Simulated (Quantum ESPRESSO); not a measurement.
# Which axis? Three views of MgO

MgO (space group P6₃/mmc, No. 194), a = 3.492 Å and c = 4.194 Å. Cell and atoms were relaxed with PBEsol in Quantum ESPRESSO.

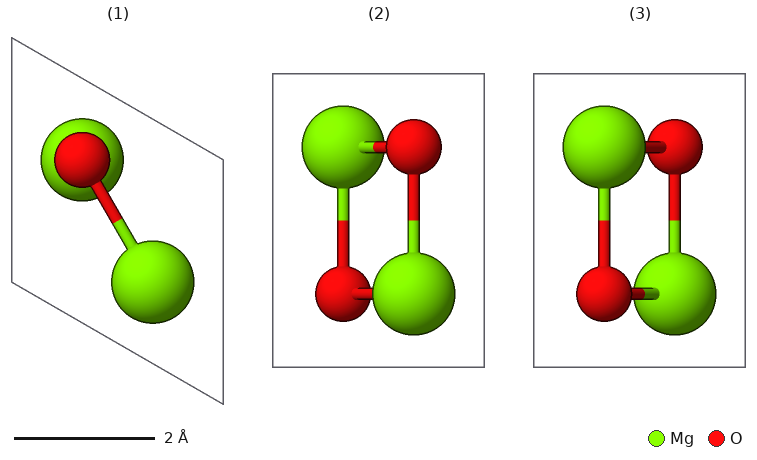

**Which panel looks down c?** Panel (1). Down c the outline of a hexagonal cell is a rhombus with angles of 60° and 120°, 3.49 Å on a side. The other two show rectangles of 3.02 by 4.19 Å, since a and b make an angle of 120° and so one of them is seen foreshortened.

Atoms that lie behind one another merge in such a view: the 4 balls drawn show at 4 places down a, 4 places down b and 2 places down c.

MgO normally takes another structure (Fm3̄m).

Run time: 71 s on 4 MPI ranks of Arm Neoverse V1, shared host (Quantum ESPRESSO's pw.x, cell relaxation, PBEsol, MgO, 4 atoms, k-mesh 9×9×6, cutoff 84 Ry).

[This study's Quantum ESPRESSO runs used version 7.5.]
